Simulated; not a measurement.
# Zone-centre vibrations of CdF₂

CdF₂ (space group Fm3̄m, No. 225), a = 5.297 Å. Zone-centre modes computed with LDA from displaced atoms in supercells that cover an 8 × 8 × 8 mesh of wavevectors (a plane-wave cutoff of 420 eV and 8 × 8 × 8 k-points for the unit cell), at the computed lattice constants. Each line is drawn with a width of 6 cm⁻¹, chosen for the plot; the lines are those of transverse modes, and the longitudinal ones of polar modes lie higher.

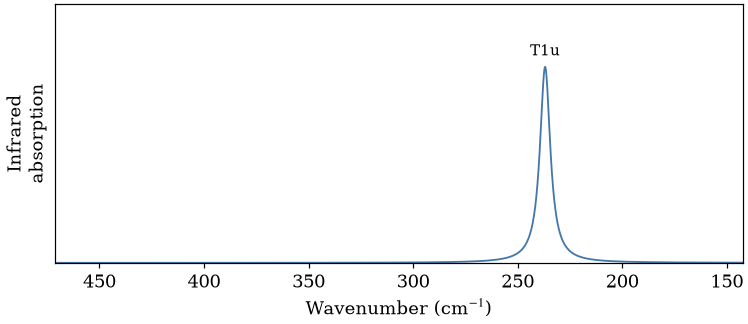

Of the 9 modes at the zone centre three are acoustic. The other 6 lie at two frequencies. Only the T1u mode at 236.9 cm⁻¹ shows in the infrared spectrum.

Measured cost: 13 min on 1 × NVIDIA GB200 with 18 threads of Arm Neoverse V2, shared host (finite-displacement phonons and thermal conductivity, LDA, CdF2, 3 atoms in the unit cell, k-mesh 8×8×8, cutoff 420 eV, q-mesh 8×8×8, third-order supercell 4×4×4, dense mesh 21×21×21).
